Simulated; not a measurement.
# Magnetic couplings in EuCuAs

EuCuAs, hexagonal, space group P6₃/mmc (No. 194), a = 4.199 Å and c = 8.334 Å. The couplings belong to the ferromagnetic state, computed with PBEsol+U (a plane-wave cutoff of 420 eV and 10 × 10 × 4 k-points), with U = 6 eV on Eu f; the moments are 6.90 μB on Eu, counted near the atoms alone. They come from small turns of the moments, whose directions were held while everything else could respond. J is defined by E = −Σ J(ij) e(i)·e(j), with unit vectors along the moments and each pair counted twice, so positive values favour parallel moments.

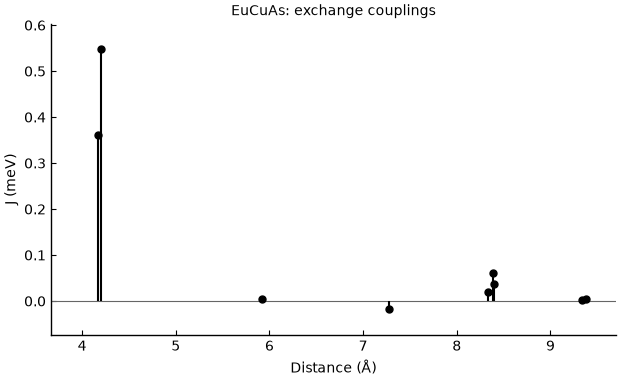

The strongest coupling, 0.55 meV, joins Eu–Eu pairs 4.20 Å apart (6 neighbours) and favours parallel moments. That isn't the nearest pair: at 4.17 Å the coupling is 0.36 meV. No pair farther apart than 8.38 Å has more than a tenth of the largest coupling (pairs were taken out to 11.9 Å). As a check, the couplings were set against total energies of other collinear orders: the costliest of the four lies 6.49 meV a magnetic atom above this state in self-consistent runs, and 6.37 meV by the couplings. The real crystal takes a spiral order below about 14.5 K (arXiv:2305.00295); these couplings favour a collinear order instead. The cell is a computed one from the Materials Project, not a measured one.

The larger couplings, nearest first:

```
 pair  distance (Å)  neighbours  J (meV)
Eu–Eu          4.17           2     0.36
Eu–Eu          4.20           6     0.55
Eu–Eu          8.38          12     0.06
Eu–Eu          8.40           6     0.04
```

Wall times of the underlying runs (PBEsol+U, spin-polarised, EuCuAs, cutoff 420 eV), all on 8 threads of Intel Xeon Platinum 8259CL at 2.50GHz (Skylake/Cascade Lake), shared host:

| run | atoms | k-mesh | runs | wall time |
| --- | --- | --- | --- | --- |
| SCF | 6 | 10×10×4 | 1 | 26 s |
| SCF | 12 | 10×5×4 | 2 | 2 to 2.2 min each |
| SCF | 12 | 10×10×2 | 1 | 85 s |
| SCF, exchange couplings and bands, from a saved state | 6 | 10×10×4 | 1 | 8.4 min |

Each time is that of one step. Some steps read the files of earlier runs, which need not all be listed here.
